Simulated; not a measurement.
# Predicting a coupling of CsNiI3 from a short series in isotropic strain

One exchange coupling of CsNiI3 was computed for several values of isotropic strain. Fit a simple law to all rows but one, and predict the row left out.

Main program and level: unnamed code; PBEsol with U = 6 eV on Ni d; plane-wave spin-polarised DFT, collinear, default PAW files, exchange couplings from one run's states.

In doubt: warnings of the run leave room for a lower electronic state (in some of the runs), so energies may not be the lowest and differences between runs may mislead.

## (1) Starting point

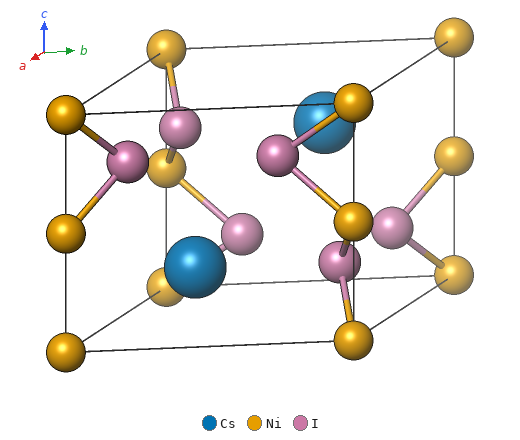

Start, viewed slightly off an axis; caesium blue, nickel orange, iodine pink. Bonds to atoms that aren't drawn are left out. Some periodic images of atoms are drawn too.

## (2) The reference run

The input, input.yaml:

```yaml
crystal:
  lattice:
    - [7.9469, 0.0, 0.0]
    - [-3.97345, 6.8822172813, 0.0]
    - [0.0, 0.0, 6.6575]
  atoms:
    - { symbol: Cs, position: [0.3333333333, 0.6666666667, 0.75] }
    - { symbol: Cs, position: [0.6666666667, 0.3333333333, 0.25] }
    - { symbol: Ni, position: [0.0, 0.0, 0.0], spin: 1.5 }
    - { symbol: Ni, position: [0.0, 0.0, 0.5], spin: -1.5 }
    - { symbol: I, position: [0.159475, 0.31895, 0.25] }
    - { symbol: I, position: [0.840525, 0.159475, 0.75] }
    - { symbol: I, position: [0.68105, 0.840525, 0.25] }
    - { symbol: I, position: [0.840525, 0.68105, 0.75] }
    - { symbol: I, position: [0.159475, 0.840525, 0.25] }
    - { symbol: I, position: [0.31895, 0.159475, 0.75] }
magnetization:
  spin_polarized: true
kpoints:
  mp_grid: { grid: [4, 4, 4] }
  band_path:
    path:
      - [0.0, 0.0, 0.0]
      - [0.5, 0.0, 0.0]
      - [0.3333333333, 0.3333333333, 0.0]
      - [0.0, 0.0, 0.0]
      - [0.0, 0.0, 0.5]
      - [0.5, 0.0, 0.5]
      - [0.3333333333, 0.3333333333, 0.5]
    npoints: 11
hamiltonian:
  xc: pbesol
  hubbard:
    sites: [{ species: Ni, l: d, u_eff: 6.0, starting_ns: occupation_matrices }]
    projectors: ortho-atomic
scf:
  occupations: { method: fermi_dirac, width: 0.05 }
  lower_state_search: "off"
output:
  write_bands: true
  eigenstates:
    nscf_kmesh: { grid: [4, 4, 4] }
    top_band: c156
    exchange_couplings: { magnetic: [{ species: Ni }] }
checkpoint:
  read: ground.run
```

The run is started by

```console
dft run input.yaml --threads 8 --pin off --max-ram 15360MiB --backend cpu --events-out ev --progress --plain --runs-dir out
```

Numbers of over 12 decimals in the logs are rounded to 6 here.

The program printed:

```text
[...]
k-point 0 ↑: bands = [... 74 lower, 5.5382, 5.6338, 5.6338, 5.9063, 7.5917, 7.5917, 8.9303, 9.3594, ... 14 higher]
  k-point 1 ↑: bands = [... 74 lower, 5.5982, 5.6827, 5.6827, 5.7472, 7.5708, 7.5708, 8.6683, 9.6973, ... 14 higher]
  k-point 2 ↑: bands = [... 74 lower, 5.4334, 5.4334, 5.6947, 5.6947, 7.5490, 7.5490, 8.9702, 9.1220, ... 14 higher]
  k-point 12 ↓: bands = [... 74 lower, 5.1381, 5.3116, 5.4409, 5.4584, 7.3112, 7.4380, 9.8339, 9.9953, ... 14 higher]
Occupation matrices written to <dir>
[key lines of the parts left out:]
SCF converged after 25 iterations
Magnetization: 0.0000 μB (78.0000 up, 78.0000 down)
Free energy (F): -67378.789656 eV
Fermi energy:    6.534659 eV
```

The job ended after 2.5 min (8 threads of Arm Neoverse V2, shared host; peak memory 3.9 GiB).

The state is antiferromagnetic, the couplings are taken by the formula for constrained moments, and E = −Σ J_ij e_i·e_j over ordered pairs of unit vectors. The series follows the Ni–Ni pairs at 3.33 Å that are the strongest in this run. The other runs scale the cell and the atoms with it by 1 + ε, without relaxing, and converge the same order anew.

## (3) The series

| strain ε (%) | J (meV) | mean-field temperature (K) | largest moment (μB) | cheapest rotation on the mesh | gap |
| --- | --- | --- | --- | --- | --- |
| -4 | -4.759 | 95.6 | 1.37 | negative | open |
| -2 | ? | ? | ? | ? | ? |
| 0 | -2.211 | 44.9 | 1.48 | negative | open |
| +2 | -1.469 | 30.4 | 1.53 | negative | open |
| +4 | -0.9458 | 20.2 | 1.56 | negative | open |

The cheapest rotation is the lowest energy of a small turn of the moments; a negative one marks a state that is not the lowest by its couplings. Wanted: J at strain ε = -2 %.

## (4) The fit

J is a net of several terms, and no law is assured; as a first guess try a power of the distance, |J| ∝ d^(−n), a straight line of ln|J| against ln(1 + ε): ln|J| = a + b ln(1 + ε), with n = −b.

| x = ln(1 + ε) | y = ln\|J\| | x − x̄ | y − ȳ | fit |
| --- | --- | --- | --- | --- |
| -0.04082 | 1.560 | -0.0454 | 0.889 | 1.580 |
| 0 | 0.7934 | -0.00455 | 0.123 | 0.7618 |
| 0.01980 | 0.3846 | 0.0153 | -0.286 | 0.3648 |
| 0.03922 | -0.05572 | 0.0347 | -0.726 | -0.02459 |

With x̄ = 0.004550 and ȳ = 0.6706, least squares gives b = Σ(x − x̄)(y − ȳ)/Σ(x − x̄)² = -20.05 and a = ȳ − b x̄ = 0.7618. At x = -0.02020 the line gives y = 1.167, so J = -3.21 meV.

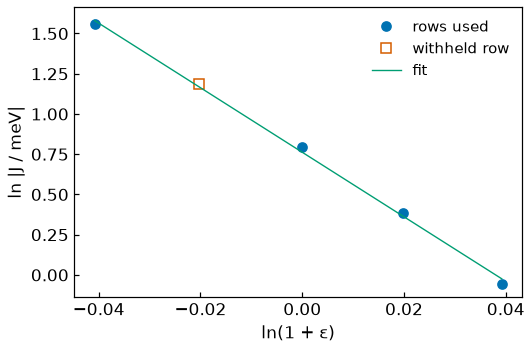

The straight-line fit, with the withheld run beside it.

## (5) What came out

```yaml
j_predicted_by_the_fit: -3.21 meV
j_of_the_withheld_run: -3.27 meV
mean_field_temperature_of_the_withheld_run: 65.8 K
largest_moment_of_the_withheld_run: 1.43 μB
its_cheapest_rotation_and_gap: negative, open
```

What this shows: The fit predicts -3.21 meV, and the withheld run gave -3.27 meV: a miss of 1.8 %. The line holds the rows used within 4 % of J. In 5 of the 5 runs the program gave no Tyablikov temperature (state not lowest). In every row the state is not the lowest by its own couplings, so another order may lie lower. Where the cheapest rotation is negative the state is not the lowest by its own couplings, or nearly so, and the mean-field temperature can be that of another order; the fit is made on J alone.

**Limits.** Computed site moments are counted inside spheres whose size follows the cell. Atoms were strained with the cell and not relaxed. Temperatures are mean-field values for classical spins, which lie above the model's own transition. Against total energies, these couplings put the other orders at 11 meV («ferro ++», self-consistent 12) a magnetic atom above «antiferro +−» (free energies at a smearing of 0.05 eV; pairs out to 10.0 Å, the last 1 Å of which moves the sums by up to 2.2e-4 meV; q in fractions of the reciprocal vectors of the smallest cell). The cell is a database entry; whether it is the phase that this substance takes at low temperature was not checked, so the results belong to this structure alone. The program's own search for lower states was off in the run that this rests on.

[Logs and program files are shortened in this print: banners, set-up blocks, solver, clock and traceback lines can be left out without a mark of their own.]

[Logs are printed without paths, hosts, clocks, repeated set-up lines and the standing remarks that a program may print on its own settings, such as how far it seeks lower states.]

[Hosts, paths, dates, database ids (printed as entryN), source tags and the programs' standing remarks are cut or masked in the printed files.]

[Where a cell is said to come from a database of computed structures, the database is the Materials Project.]
